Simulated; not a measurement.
## Si2NH3: single-point calculation

The run: single-point calculation of Si2NH3. Method and program: RHF-CCSD(T), frozen core/def2-TZVPP.

The geometry is a minimum found at another level. The geometry comes from this level: PBE0-D4/def2-TZVP.

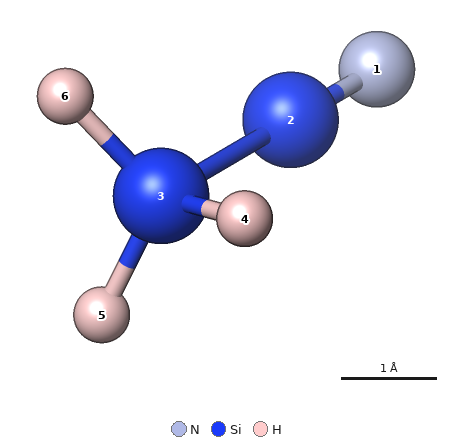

**Figure 1.** The structure as given in the input (ball-and-stick view, seen at a tilt; atoms are numbered from 1 in the order of the input). Bond lengths as drawn: H–Si 1.48 Å, N–Si 1.56 Å and Si–Si 2.34 Å.

Results in brief:

| quantity | value |
| --- | --- |
| outcome | converged |
| total energy | −17264.8305 eV |
| mean-field energy | −17250.8276 eV |
| CCSD correlation | −13.1359 eV |
| (T) correction | −0.8670 eV |
| T1 diagnostic | 0.029 |
| SCF solution under orbital rotations | stable within restricted orbitals |
| hardware | 2 threads of Arm Neoverse V1, 23 GiB of memory available, shared host |
| wall time | 18 s (CPU time 35 s) |
| peak memory | 0.99 GiB |

The input:
```yaml
crystal:
  periodic: [false, false, false]
  atoms:
    - {symbol: N, position_ang: [1.283081, -2.449674, 1.356704]}
    - {symbol: Si, position_ang: [0.632641, -1.208050, 0.669000]}
    - {symbol: Si, position_ang: [-0.343942, 0.656662, -0.363678]}
    - {symbol: H, position_ang: [-1.553183, 0.175555, -1.070086]}
    - {symbol: H, position_ang: [0.660761, 1.206313, -1.302398]}
    - {symbol: H, position_ang: [-0.679367, 1.619192, 0.710457]}
basis:
  gaussian: {orbitals: def2-TZVPP}
correlation: {method: ccsd_t}
```

Run as:
```bash
dft run in.yaml --threads 2 --pin off --events-out ev --progress --plain --max-ram 4352MiB
```

Log:
```
Functional definition: HF
  name "HF"
  cite "Fock, Z. Phys. 61, 126 (1930) doi:10.1007/BF01340294"
  parent pbe
  exchange = exact_x
  correlation = 0
916 factors; integrals over basis functions are off by at most 5.7e-4 eV
mean field evaluation 1: about -17241.7880 eV, gradient 5.7e1 eV
mean field evaluation 2: about -17241.9601 eV, gradient 5.7e1 eV
mean field evaluation 4: about -17250.5026 eV, gradient 7.7e0 eV
mean field evaluation 8: about -17250.8173 eV, gradient 9.4e-1 eV
mean field evaluation 16: about -17250.8276 eV, gradient 1.9e-6 eV
mean field evaluation 32: about -17250.8009 eV, gradient 8.0e-1 eV
mean field evaluation 64: about -17243.3130 eV, gradient 1.1e-3 eV
mean field evaluation 96: about -17243.2987 eV, gradient 1.7e0 eV
mean field evaluation 128: about -17243.3125 eV, gradient 1.3e-1 eV
mean field evaluation 160: about -17241.6239 eV, gradient 1.4e0 eV
mean field evaluation 192: about -17242.0236 eV, gradient 4.1e-1 eV
mean field evaluation 224: about -17242.0241 eV, gradient 4.0e-1 eV
mean field -17250.82757359 eV, -633.9562202985 hartree, gradient 2.2e-6 eV, S^2 0.000000; 2 other end points of the search recorded, 0 dependent functions left out; unrestricted orbitals would lower it
11 core orbitals not correlated: weight in the atoms' cores, before any rotation towards them, 1.000 or more for the frozen orbitals, at most 0.000 for the correlated occupied ones
reference -17250.82757359 eV, -633.9562202985 hartree; 8, 8 occupied and 138, 138 virtual orbitals, 916 factors
second order -12.80476740 eV of doubles, -0.00000000 eV of singles
cycle   1  -12.18802574 eV  change    6.2e-1 eV  update   2.0e-1
cycle   2  -12.88908326 eV  change   -7.0e-1 eV  update   1.0e-1
cycle   3  -13.11481312 eV  change   -2.3e-1 eV  update   3.8e-2
cycle   4  -13.12715992 eV  change   -1.2e-2 eV  update   1.4e-2
cycle   5  -13.13441048 eV  change   -7.3e-3 eV  update   5.5e-3
cycle   6  -13.13606579 eV  change   -1.7e-3 eV  update   2.0e-3
cycle   7  -13.13535688 eV  change    7.1e-4 eV  update   1.1e-3
cycle   8  -13.13580538 eV  change   -4.5e-4 eV  update   5.0e-4
cycle   9  -13.13619236 eV  change   -3.9e-4 eV  update   2.3e-4
cycle  10  -13.13594695 eV  change    2.5e-4 eV  update   8.7e-5
cycle  11  -13.13583733 eV  change    1.1e-4 eV  update   3.4e-5
cycle  12  -13.13585284 eV  change   -1.6e-5 eV  update   1.2e-5
```

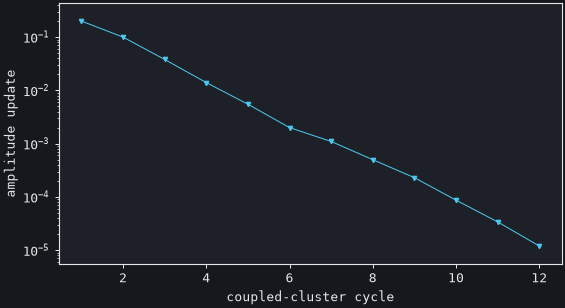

**Figure 2.** Convergence of the coupled-cluster equations: amplitude update against the coupled-cluster cycle. The residual falls at every step.

```
perturbative correction -0.86704683 eV, -0.0318633835 hartree
Total energy: -17264.83047326 eV, -634.4708173701 hartree
```
